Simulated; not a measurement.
# NaSi (quartet): PBE, BLYP, r2SCAN, B97M-V, PBE0, B3LYP over vertical spin and charge gaps, def2-QZVPP

Aim: run NaSi (quartet) with these functionals over vertical spin and charge gaps, and hold them against the top wave-function level at the same points.

The runs use an electronic-structure code, Gaussian basis; def2-QZVPP, all electrons in the functionals.

Plan: PBE, BLYP, r2SCAN, B97M-V, PBE0, B3LYP, at charge 0, quartet; charge 0, doublet; charge 0, sextet; charge 1, triplet; charge 1, quintet.

### Step 1. What is computed

The geometry is a PBE0/def2-TZVP stationary point (not a proven minimum).

2 atoms, charge 0, spin multiplicity 4.

Atoms are counted from 1 here; the program's logs count them from 0.

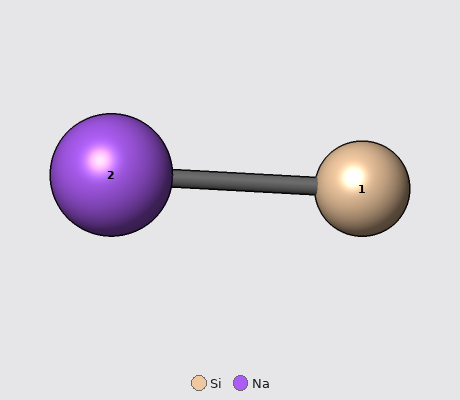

The geometry (silicon light orange, sodium purple); atoms are numbered from 1 in the order of the file.

No dispersion term is added; B97M-V holds VV10 nonlocal correlation. B3LYP takes the VWN-RPA correlation.

The geometry shown and the zero of energy belong to the point charge 0, quartet. The yardstick, UCCSD(T), and other wave-function levels (R restricted, U unrestricted, valence and pair active spaces) come from earlier runs.

### Step 2. PBE, charge 0, quartet

Contents of in.yaml:

```yaml
crystal:
  periodic: [false, false, false]
  atoms:
    - {symbol: Si, position_ang: [0.000000, 0.000000, 0.000000]}
    - {symbol: Na, position_ang: [0.000000, 0.000000, 2.697100]}
basis:
  gaussian: {orbitals: "def2-QZVPP.json"}
magnetization: {spin_polarized: true, initial_magnetization: 3}
hamiltonian: {xc: {name: PBE}}
output: {orbitals: {seedname: orbitals}}
```

Started as:

```console
dft run in.yaml --threads 1 --pin off --events-out ev --progress --plain --max-ram 2393MiB
```

Standard output (excerpt; [...] marks lines left out):

```text
Functional definition: PBE
  name "PBE"
  cite "Perdew, Burke & Ernzerhof, Phys. Rev. Lett. 77, 3865 (1996) doi:10.1103/PhysRevLett.77.3865"
  parent pbe
[...]
696 factors; their error is unknown
[...]
mean field -12284.72388289 eV, -451.4552758113 hartree, gradient 3.7e-5 eV, S^2 3.750535; 0 other end points of the search recorded, 0 dependent functions left out
reference -12284.72394168 eV, -451.4552779716 hartree; 14, 11 occupied and 114, 117 virtual orbitals, 696 factors
Total energy: -12284.72394168 eV, -451.4552779716 hartree
```

Wall time 3.4 s (1 thread of Arm Neoverse V2, shared host).

From the report: ⟨S²⟩ of the determinant 3.751 (pure quartet: 3.75).

### Step 3. PBE, charge 0, doublet

in.yaml: that of step 2 with these lines changed.

```diff
@@ -7,3 +7,3 @@
   gaussian: {orbitals: "def2-QZVPP.json"}
-magnetization: {spin_polarized: true, initial_magnetization: 3}
+magnetization: {spin_polarized: true, initial_magnetization: 1}
 hamiltonian: {xc: {name: PBE}}
```

The command is unchanged.

Standard output (excerpt; [...] marks lines left out):

```text
Functional definition: PBE
  name "PBE"
  cite "Perdew, Burke & Ernzerhof, Phys. Rev. Lett. 77, 3865 (1996) doi:10.1103/PhysRevLett.77.3865"
  parent pbe
[...]
696 factors; their error is unknown
[...]
mean field -12284.50441479 eV, -451.4472105072 hartree, gradient 9.0e-6 eV, S^2 1.537242; 18 other end points of the search recorded, 0 dependent functions left out
reference -12284.50446367 eV, -451.4472123035 hartree; 13, 12 occupied and 115, 116 virtual orbitals, 696 factors
Total energy: -12284.50446367 eV, -451.4472123035 hartree
```

Run time: 35 s. Hardware: 1 thread of Arm Neoverse V2, shared host; peak memory 0.26 GiB.

From the report: ⟨S²⟩ of the determinant 1.537 (pure doublet: 0.75). The determinant is far from a pure spin state, so its energy mixes those of several spin states (harmless only where they are near-degenerate, as at dissociation).

From charge 0, quartet: +5.1 kcal/mol.

### Step 4. PBE, charge 0, sextet

in.yaml: that of step 3 with these lines changed.

```diff
@@ -7,3 +7,3 @@
   gaussian: {orbitals: "def2-QZVPP.json"}
-magnetization: {spin_polarized: true, initial_magnetization: 1}
+magnetization: {spin_polarized: true, initial_magnetization: 5}
 hamiltonian: {xc: {name: PBE}}
```

The command is unchanged.

Standard output (excerpt; [...] marks lines left out):

```text
Functional definition: PBE
  name "PBE"
  cite "Perdew, Burke & Ernzerhof, Phys. Rev. Lett. 77, 3865 (1996) doi:10.1103/PhysRevLett.77.3865"
  parent pbe
[...]
696 factors; their error is unknown
[...]
mean field -12278.39771254 eV, -451.2227933391 hartree, gradient 2.6e-5 eV, S^2 8.750039; 0 other end points of the search recorded, 0 dependent functions left out
reference -12278.39776176 eV, -451.2227951478 hartree; 15, 10 occupied and 113, 118 virtual orbitals, 696 factors
Total energy: -12278.39776176 eV, -451.2227951478 hartree
```

Run time: 3.4 s. Hardware: 1 thread of Arm Neoverse V2, shared host.

From the report: ⟨S²⟩ of the determinant 8.750 (pure sextet: 8.75).

From charge 0, quartet: +145.9 kcal/mol.

### Step 5. PBE, charge 1, triplet

in.yaml: that of step 4 with these lines changed.

```diff
@@ -7,3 +7,4 @@
   gaussian: {orbitals: "def2-QZVPP.json"}
-magnetization: {spin_polarized: true, initial_magnetization: 5}
+total_charge: 1
+magnetization: {spin_polarized: true, initial_magnetization: 2}
 hamiltonian: {xc: {name: PBE}}
```

Same command.

Standard output (excerpt; [...] marks lines left out):

```text
Functional definition: PBE
  name "PBE"
  cite "Perdew, Burke & Ernzerhof, Phys. Rev. Lett. 77, 3865 (1996) doi:10.1103/PhysRevLett.77.3865"
  parent pbe
[...]
696 factors; their error is unknown
[...]
mean field -12278.33776975 eV, -451.2205904819 hartree, gradient 1.5e-5 eV, S^2 2.003751; 6 other end points of the search recorded, 0 dependent functions left out
reference -12278.33781614 eV, -451.2205921867 hartree; 13, 11 occupied and 115, 117 virtual orbitals, 696 factors
Total energy: -12278.33781614 eV, -451.2205921867 hartree
```

It took 9 s on 1 thread of Arm Neoverse V2, shared host.

From the report: ⟨S²⟩ of the determinant 2.004 (pure triplet: 2.00).

From charge 0, quartet: +147.3 kcal/mol.

### Step 6. PBE, charge 1, quintet

in.yaml: that of step 5 with these lines changed.

```diff
@@ -8,3 +8,3 @@
 total_charge: 1
-magnetization: {spin_polarized: true, initial_magnetization: 2}
+magnetization: {spin_polarized: true, initial_magnetization: 4}
 hamiltonian: {xc: {name: PBE}}
```

Same command.

Standard output (excerpt; [...] marks lines left out):

```text
Functional definition: PBE
  name "PBE"
  cite "Perdew, Burke & Ernzerhof, Phys. Rev. Lett. 77, 3865 (1996) doi:10.1103/PhysRevLett.77.3865"
  parent pbe
[...]
696 factors; their error is unknown
[...]
mean field -12273.85177212 eV, -451.0557331100 hartree, gradient 2.0e-5 eV, S^2 6.000022; 0 other end points of the search recorded, 0 dependent functions left out
reference -12273.85181674 eV, -451.0557347495 hartree; 14, 10 occupied and 114, 118 virtual orbitals, 696 factors
Total energy: -12273.85181674 eV, -451.0557347495 hartree
```

Wall time 2.8 s (1 thread of Arm Neoverse V2, shared host).

From the report: ⟨S²⟩ of the determinant 6.000 (pure quintet: 6.00).

From charge 0, quartet: +250.7 kcal/mol.

### Step 7. BLYP, charge 0, quartet

Contents of in.yaml:

```yaml
crystal:
  periodic: [false, false, false]
  atoms:
    - {symbol: Si, position_ang: [0.000000, 0.000000, 0.000000]}
    - {symbol: Na, position_ang: [0.000000, 0.000000, 2.697100]}
basis:
  gaussian: {orbitals: "def2-QZVPP.json"}
magnetization: {spin_polarized: true, initial_magnetization: 3}
hamiltonian: {xc: {name: BLYP}}
```

Same command.

Standard output (excerpt; [...] marks lines left out):

```text
Functional definition: BLYP
  name "BLYP"
  cite "Becke, Phys. Rev. A 38, 3098 (1988) doi:10.1103/PhysRevA.38.3098"
  cite "Lee, Yang & Parr, Phys. Rev. B 37, 785 (1988) doi:10.1103/PhysRevB.37.785"
[...]
696 factors; their error is unknown
[...]
mean field -12291.88936014 eV, -451.7186022432 hartree, gradient 6.2e-5 eV, S^2 3.750575; 3 other end points of the search recorded, 0 dependent functions left out
reference -12291.88962845 eV, -451.7186121036 hartree; 14, 11 occupied and 114, 117 virtual orbitals, 696 factors
Total energy: -12291.88962845 eV, -451.7186121036 hartree
```

It took 6.5 s on 1 thread of Arm Neoverse V2, shared host.

From the report: ⟨S²⟩ of the determinant 3.751 (pure quartet: 3.75).

### Step 8. BLYP, charge 0, doublet

in.yaml: that of step 7 with these lines changed.

```diff
@@ -7,3 +7,3 @@
   gaussian: {orbitals: "def2-QZVPP.json"}
-magnetization: {spin_polarized: true, initial_magnetization: 3}
+magnetization: {spin_polarized: true, initial_magnetization: 1}
 hamiltonian: {xc: {name: BLYP}}
```

The command is unchanged.

Standard output (excerpt; [...] marks lines left out):

```text
Functional definition: BLYP
  name "BLYP"
  cite "Becke, Phys. Rev. A 38, 3098 (1988) doi:10.1103/PhysRevA.38.3098"
  cite "Lee, Yang & Parr, Phys. Rev. B 37, 785 (1988) doi:10.1103/PhysRevB.37.785"
[...]
696 factors; their error is unknown
[...]
mean field -12291.84541966 eV, -451.7169874606 hartree, gradient 2.6e-5 eV, S^2 1.450709; 17 other end points of the search recorded, 0 dependent functions left out
reference -12291.84568234 eV, -451.7169971137 hartree; 13, 12 occupied and 115, 116 virtual orbitals, 696 factors
Total energy: -12291.84568234 eV, -451.7169971137 hartree
```

Run time: 30 s. Hardware: 1 thread of Arm Neoverse V2, shared host; peak memory 0.25 GiB.

From the report: ⟨S²⟩ of the determinant 1.451 (pure doublet: 0.75). The determinant is far from a pure spin state, so its energy mixes those of several spin states (harmless only where they are near-degenerate, as at dissociation).

From charge 0, quartet: +1.0 kcal/mol.

### Step 9. BLYP, charge 0, sextet

in.yaml: that of step 8 with these lines changed.

```diff
@@ -7,3 +7,3 @@
   gaussian: {orbitals: "def2-QZVPP.json"}
-magnetization: {spin_polarized: true, initial_magnetization: 1}
+magnetization: {spin_polarized: true, initial_magnetization: 5}
 hamiltonian: {xc: {name: BLYP}}
```

The command is unchanged.

Standard output (excerpt; [...] marks lines left out):

```text
Functional definition: BLYP
  name "BLYP"
  cite "Becke, Phys. Rev. A 38, 3098 (1988) doi:10.1103/PhysRevA.38.3098"
  cite "Lee, Yang & Parr, Phys. Rev. B 37, 785 (1988) doi:10.1103/PhysRevB.37.785"
[...]
696 factors; their error is unknown
[...]
mean field -12285.26927158 eV, -451.4753184761 hartree, gradient 3.5e-5 eV, S^2 8.750029; 0 other end points of the search recorded, 0 dependent functions left out
reference -12285.26958612 eV, -451.4753300350 hartree; 15, 10 occupied and 113, 118 virtual orbitals, 696 factors
Total energy: -12285.26958612 eV, -451.4753300350 hartree
```

Wall time 3.4 s (1 thread of Arm Neoverse V2, shared host).

From the report: ⟨S²⟩ of the determinant 8.750 (pure sextet: 8.75).

From charge 0, quartet: +152.7 kcal/mol.

### Step 10. BLYP, charge 1, triplet

in.yaml: that of step 9 with these lines changed.

```diff
@@ -7,3 +7,4 @@
   gaussian: {orbitals: "def2-QZVPP.json"}
-magnetization: {spin_polarized: true, initial_magnetization: 5}
+total_charge: 1
+magnetization: {spin_polarized: true, initial_magnetization: 2}
 hamiltonian: {xc: {name: BLYP}}
```

The command is unchanged.

Standard output (excerpt; [...] marks lines left out):

```text
Functional definition: BLYP
  name "BLYP"
  cite "Becke, Phys. Rev. A 38, 3098 (1988) doi:10.1103/PhysRevA.38.3098"
  cite "Lee, Yang & Parr, Phys. Rev. B 37, 785 (1988) doi:10.1103/PhysRevB.37.785"
[...]
696 factors; their error is unknown
[...]
mean field -12285.76946826 eV, -451.4937003648 hartree, gradient 1.3e-5 eV, S^2 2.002931; 6 other end points of the search recorded, 0 dependent functions left out
reference -12285.76975265 eV, -451.4937108162 hartree; 13, 11 occupied and 115, 117 virtual orbitals, 696 factors
Total energy: -12285.76975265 eV, -451.4937108162 hartree
```

Wall time 9.5 s (1 thread of Arm Neoverse V2, shared host).

From the report: ⟨S²⟩ of the determinant 2.003 (pure triplet: 2.00).

From charge 0, quartet: +141.1 kcal/mol.

### Step 11. BLYP, charge 1, quintet

in.yaml: that of step 10 with these lines changed.

```diff
@@ -8,3 +8,3 @@
 total_charge: 1
-magnetization: {spin_polarized: true, initial_magnetization: 2}
+magnetization: {spin_polarized: true, initial_magnetization: 4}
 hamiltonian: {xc: {name: BLYP}}
```

The command is unchanged.

Standard output (excerpt; [...] marks lines left out):

```text
Functional definition: BLYP
  name "BLYP"
  cite "Becke, Phys. Rev. A 38, 3098 (1988) doi:10.1103/PhysRevA.38.3098"
  cite "Lee, Yang & Parr, Phys. Rev. B 37, 785 (1988) doi:10.1103/PhysRevB.37.785"
[...]
696 factors; their error is unknown
[...]
mean field -12280.82301310 eV, -451.3119214905 hartree, gradient 1.9e-5 eV, S^2 6.000028; 0 other end points of the search recorded, 0 dependent functions left out
reference -12280.82333217 eV, -451.3119332162 hartree; 14, 10 occupied and 114, 118 virtual orbitals, 696 factors
Total energy: -12280.82333217 eV, -451.3119332162 hartree
```

It took 3 s on 1 thread of Arm Neoverse V2, shared host.

From the report: ⟨S²⟩ of the determinant 6.000 (pure quintet: 6.00).

From charge 0, quartet: +255.2 kcal/mol.

### Step 12. r2SCAN, charge 0, quartet

Contents of in.yaml:

```yaml
crystal:
  periodic: [false, false, false]
  atoms:
    - {symbol: Si, position_ang: [0.000000, 0.000000, 0.000000]}
    - {symbol: Na, position_ang: [0.000000, 0.000000, 2.697100]}
basis:
  gaussian: {orbitals: "def2-QZVPP.json"}
magnetization: {spin_polarized: true, initial_magnetization: 3}
hamiltonian: {xc: {name: r2SCAN}}
```

Launched as before.

Standard output (excerpt; [...] marks lines left out):

```text
Functional definition: r2SCAN
  name "r2SCAN"
  cite "Furness, Kaplan, Ning, Perdew & Sun, J. Phys. Chem. Lett. 11, 8208 (2020) doi:10.1021/acs.jpclett.0c02405"
  cite "Furness, Kaplan, Ning, Perdew & Sun, J. Phys. Chem. Lett. 11, 9248 (2020) doi:10.1021/acs.jpclett.0c03077"
  parent r2scan
[...]
696 factors; their error is unknown
[...]
mean field -12290.32104569 eV, -451.6609677502 hartree, gradient 8.5e-5 eV, S^2 3.750584; 0 other end points of the search recorded, 0 dependent functions left out
reference -12290.32107660 eV, -451.6609688861 hartree; 14, 11 occupied and 114, 117 virtual orbitals, 696 factors
Total energy: -12290.32107660 eV, -451.6609688861 hartree
```

Wall time 7 s (1 thread of Arm Neoverse V2, shared host).

From the report: ⟨S²⟩ of the determinant 3.751 (pure quartet: 3.75).

### Step 13. r2SCAN, charge 0, doublet

in.yaml: that of step 12 with these lines changed.

```diff
@@ -7,3 +7,3 @@
   gaussian: {orbitals: "def2-QZVPP.json"}
-magnetization: {spin_polarized: true, initial_magnetization: 3}
+magnetization: {spin_polarized: true, initial_magnetization: 1}
 hamiltonian: {xc: {name: r2SCAN}}
```

Launched as before.

Standard output (excerpt; [...] marks lines left out):

```text
Functional definition: r2SCAN
  name "r2SCAN"
  cite "Furness, Kaplan, Ning, Perdew & Sun, J. Phys. Chem. Lett. 11, 8208 (2020) doi:10.1021/acs.jpclett.0c02405"
  cite "Furness, Kaplan, Ning, Perdew & Sun, J. Phys. Chem. Lett. 11, 9248 (2020) doi:10.1021/acs.jpclett.0c03077"
  parent r2scan
[...]
696 factors; their error is unknown
[...]
mean field -12290.07697094 eV, -451.6519981686 hartree, gradient 7.7e-6 eV, S^2 1.675715; 22 other end points of the search recorded, 0 dependent functions left out
reference -12290.07700203 eV, -451.6519993113 hartree; 13, 12 occupied and 115, 116 virtual orbitals, 696 factors
Total energy: -12290.07700203 eV, -451.6519993113 hartree
```

Run time: 77 s. Hardware: 1 thread of Arm Neoverse V2, shared host; peak memory 0.31 GiB.

From the report: ⟨S²⟩ of the determinant 1.676 (pure doublet: 0.75). The determinant is far from a pure spin state, so its energy mixes those of several spin states (harmless only where they are near-degenerate, as at dissociation).

From charge 0, quartet: +5.6 kcal/mol.

### Step 14. r2SCAN, charge 0, sextet

in.yaml: that of step 13 with these lines changed.

```diff
@@ -7,3 +7,3 @@
   gaussian: {orbitals: "def2-QZVPP.json"}
-magnetization: {spin_polarized: true, initial_magnetization: 1}
+magnetization: {spin_polarized: true, initial_magnetization: 5}
 hamiltonian: {xc: {name: r2SCAN}}
```

The command is unchanged.

Standard output (excerpt; [...] marks lines left out):

```text
Functional definition: r2SCAN
  name "r2SCAN"
  cite "Furness, Kaplan, Ning, Perdew & Sun, J. Phys. Chem. Lett. 11, 8208 (2020) doi:10.1021/acs.jpclett.0c02405"
  cite "Furness, Kaplan, Ning, Perdew & Sun, J. Phys. Chem. Lett. 11, 9248 (2020) doi:10.1021/acs.jpclett.0c03077"
  parent r2scan
[...]
696 factors; their error is unknown
[...]
mean field -12284.51660843 eV, -451.4476586154 hartree, gradient 3.5e-5 eV, S^2 8.750155; 0 other end points of the search recorded, 0 dependent functions left out
reference -12284.51664533 eV, -451.4476599713 hartree; 15, 10 occupied and 113, 118 virtual orbitals, 696 factors
Total energy: -12284.51664533 eV, -451.4476599713 hartree
```

Run time: 7 s. Hardware: 1 thread of Arm Neoverse V2, shared host.

From the report: ⟨S²⟩ of the determinant 8.750 (pure sextet: 8.75).

From charge 0, quartet: +133.9 kcal/mol.

### Step 15. r2SCAN, charge 1, triplet

in.yaml: that of step 14 with these lines changed.

```diff
@@ -7,3 +7,4 @@
   gaussian: {orbitals: "def2-QZVPP.json"}
-magnetization: {spin_polarized: true, initial_magnetization: 5}
+total_charge: 1
+magnetization: {spin_polarized: true, initial_magnetization: 2}
 hamiltonian: {xc: {name: r2SCAN}}
```

Launched as before.

Standard output (excerpt; [...] marks lines left out):

```text
Functional definition: r2SCAN
  name "r2SCAN"
  cite "Furness, Kaplan, Ning, Perdew & Sun, J. Phys. Chem. Lett. 11, 8208 (2020) doi:10.1021/acs.jpclett.0c02405"
  cite "Furness, Kaplan, Ning, Perdew & Sun, J. Phys. Chem. Lett. 11, 9248 (2020) doi:10.1021/acs.jpclett.0c03077"
  parent r2scan
[...]
696 factors; their error is unknown
[...]
mean field -12283.94479804 eV, -451.4266449711 hartree, gradient 3.1e-5 eV, S^2 2.009537; 6 other end points of the search recorded, 0 dependent functions left out
reference -12283.94481542 eV, -451.4266456100 hartree; 13, 11 occupied and 115, 117 virtual orbitals, 696 factors
Total energy: -12283.94481542 eV, -451.4266456100 hartree
```

Wall time 20 s (1 thread of Arm Neoverse V2, shared host); peak memory 0.26 GiB.

From the report: ⟨S²⟩ of the determinant 2.010 (pure triplet: 2.00).

From charge 0, quartet: +147.0 kcal/mol.

### Step 16. r2SCAN, charge 1, quintet

in.yaml: that of step 15 with these lines changed.

```diff
@@ -8,3 +8,3 @@
 total_charge: 1
-magnetization: {spin_polarized: true, initial_magnetization: 2}
+magnetization: {spin_polarized: true, initial_magnetization: 4}
 hamiltonian: {xc: {name: r2SCAN}}
```

Launched as before.

Standard output (excerpt; [...] marks lines left out):

```text
Functional definition: r2SCAN
  name "r2SCAN"
  cite "Furness, Kaplan, Ning, Perdew & Sun, J. Phys. Chem. Lett. 11, 8208 (2020) doi:10.1021/acs.jpclett.0c02405"
  cite "Furness, Kaplan, Ning, Perdew & Sun, J. Phys. Chem. Lett. 11, 9248 (2020) doi:10.1021/acs.jpclett.0c03077"
  parent r2scan
[...]
696 factors; their error is unknown
[...]
mean field -12280.10516826 eV, -451.2855411795 hartree, gradient 2.3e-5 eV, S^2 6.000111; 0 other end points of the search recorded, 0 dependent functions left out
reference -12280.10518485 eV, -451.2855417888 hartree; 14, 10 occupied and 114, 118 virtual orbitals, 696 factors
Total energy: -12280.10518485 eV, -451.2855417888 hartree
```

It took 6.5 s on 1 thread of Arm Neoverse V2, shared host.

From the report: ⟨S²⟩ of the determinant 6.000 (pure quintet: 6.00).

From charge 0, quartet: +235.6 kcal/mol.

### Step 17. B97M-V, charge 0, quartet

Contents of in.yaml:

```yaml
crystal:
  periodic: [false, false, false]
  atoms:
    - {symbol: Si, position_ang: [0.000000, 0.000000, 0.000000]}
    - {symbol: Na, position_ang: [0.000000, 0.000000, 2.697100]}
basis:
  gaussian: {orbitals: "def2-QZVPP.json"}
magnetization: {spin_polarized: true, initial_magnetization: 3}
hamiltonian: {xc: {name: B97M-V}}
```

Launched as before.

Standard output (excerpt; [...] marks lines left out):

```text
Functional definition: B97M-V
  name "B97M-V"
  cite "Mardirossian & Head-Gordon, J. Chem. Phys. 142, 074111 (2015) doi:10.1063/1.4907719"
  cite "Becke, J. Chem. Phys. 107, 8554 (1997) doi:10.1063/1.475007"
  cite "Vydrov & Van Voorhis, J. Chem. Phys. 133, 244103 (2010) doi:10.1063/1.3521275"
  # Of w^i u^j: cxij and so on, Table III.
[...]
  gx(w, u) = cx00 + cx01*u + cx02*u^2 + (cx10 + cx11*u)*w
[...]
  gos(w, u) = cos00 + cos01*u + cos03*u^3 + cos10*w + cos32*w^3*u^2
[...]
      + integral(e_c_pw_mod_opposite_spin*gos(b97_w_opposite, b97_u_opposite)) + vv10(b, c)
696 factors; their error is unknown
[...]
mean field -12288.62073605 eV, -451.5984825237 hartree, gradient 4.4e-5 eV, S^2 3.753090; 3 other end points of the search recorded, 0 dependent functions left out
reference -12288.62082208 eV, -451.5984856849 hartree; 14, 11 occupied and 114, 117 virtual orbitals, 696 factors
Total energy: -12288.62082208 eV, -451.5984856849 hartree
```

Run time: 21 s. Hardware: 1 thread of Arm Neoverse V2, shared host; peak memory 0.34 GiB.

From the report: ⟨S²⟩ of the determinant 3.753 (pure quartet: 3.75).

### Step 18. B97M-V, charge 0, doublet

in.yaml: that of step 17 with these lines changed.

```diff
@@ -7,3 +7,3 @@
   gaussian: {orbitals: "def2-QZVPP.json"}
-magnetization: {spin_polarized: true, initial_magnetization: 3}
+magnetization: {spin_polarized: true, initial_magnetization: 1}
 hamiltonian: {xc: {name: B97M-V}}
```

The command is unchanged.

Standard output (excerpt; [...] marks lines left out):

```text
Functional definition: B97M-V
  name "B97M-V"
  cite "Mardirossian & Head-Gordon, J. Chem. Phys. 142, 074111 (2015) doi:10.1063/1.4907719"
  cite "Becke, J. Chem. Phys. 107, 8554 (1997) doi:10.1063/1.475007"
  cite "Vydrov & Van Voorhis, J. Chem. Phys. 133, 244103 (2010) doi:10.1063/1.3521275"
  # Of w^i u^j: cxij and so on, Table III.
[...]
  gx(w, u) = cx00 + cx01*u + cx02*u^2 + (cx10 + cx11*u)*w
[...]
  gos(w, u) = cos00 + cos01*u + cos03*u^3 + cos10*w + cos32*w^3*u^2
[...]
      + integral(e_c_pw_mod_opposite_spin*gos(b97_w_opposite, b97_u_opposite)) + vv10(b, c)
696 factors; their error is unknown
[...]
mean field -12288.30857122 eV, -451.5870106775 hartree, gradient 2.5e-5 eV, S^2 1.416223; 20 other end points of the search recorded, 0 dependent functions left out
reference -12288.30864492 eV, -451.5870133861 hartree; 13, 12 occupied and 115, 116 virtual orbitals, 696 factors
Total energy: -12288.30864492 eV, -451.5870133861 hartree
```

It took 86 s on 1 thread of Arm Neoverse V2, shared host; peak memory 0.37 GiB.

From the report: ⟨S²⟩ of the determinant 1.416 (pure doublet: 0.75). The determinant is far from a pure spin state, so its energy mixes those of several spin states (harmless only where they are near-degenerate, as at dissociation).

From charge 0, quartet: +7.2 kcal/mol.

(Part 1 of 2 ends here.)
